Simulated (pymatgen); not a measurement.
# Telling a substance by its powder lines

The powder pattern below belongs to one of these crystals of the rock salt type: NaF (a = 4.63 Å), PbS (a = 5.94 Å), NaCl (a = 5.64 Å) or LiF (a = 4.03 Å). It was simulated for X-rays of 0.5754 Å. Which one?

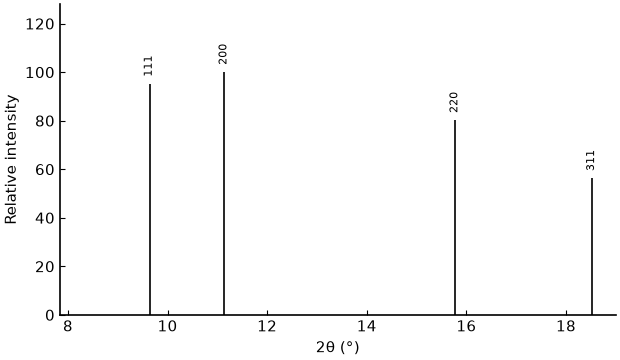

**Answer.** (311) stands at 2θ = 18.52°, so d = 0.5754 / (2 sin 9.260°) = 1.788 Å and a = d√11 = 5.93 Å. That is PbS.

The run (pymatgen, X-ray powder pattern, PbS) took 3 s on 1 thread of Arm Neoverse N1, shared host.
